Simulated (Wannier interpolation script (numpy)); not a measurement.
# Anomalous Hall conductivity of Fe from two sets of Wannier functions

Fe (space group Im3̄m, No. 229), a = 2.840 Å. One run (PBEsol with spin–orbit coupling in the unnamed code) was turned into two sets of Wannier functions: one by projecting on atomic orbitals, one whose spread was then minimised. The physics shouldn't depend on this choice, so the difference hints at the error of the interpolation and of the sums, which run over 154 × 154 × 154 and 105 × 105 × 105 points. Counted along the magnetisation, which points along a cube edge, with Fermi occupations at 300 K.

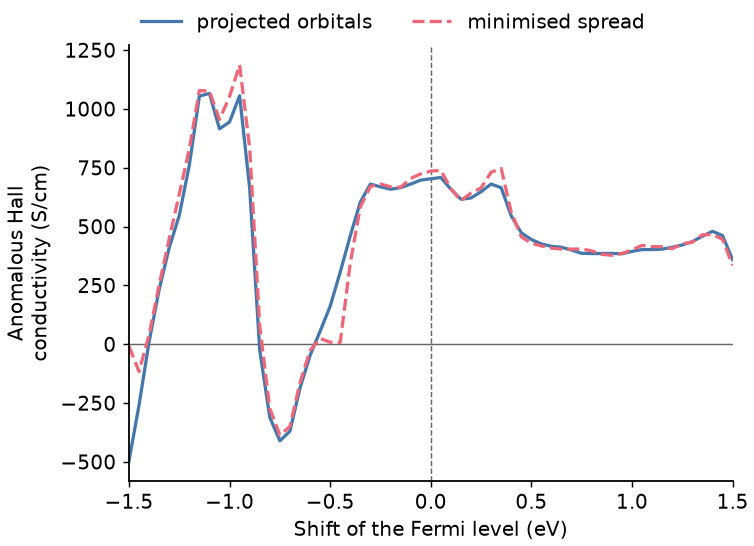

At the Fermi level the anomalous Hall conductivity is 704 with the projected orbitals and 736 S/cm with the minimised spread. Over the range shown the curves lie at most 489 S/cm apart, at −1.50 eV, or 41 % of the largest value. The sum holds the intrinsic contribution only, without scattering.

Unless a measurement is named, the values are calculated.

Measured cost of the runs behind these results (Wannier interpolation script, PBEsol, spin-orbit, Fe, 1 atom, k-mesh 7×7×7, cutoff 980 eV), all on 4 threads of Arm Neoverse N1, shared host:

| run | wall time |
| --- | --- |
| sums over meshes up to 154×154×154 | 3.1 min |
| sums over meshes up to 49×49×49 | 29 s |

Each time is that of one step. Some steps read the files of earlier runs, which need not all be listed here.
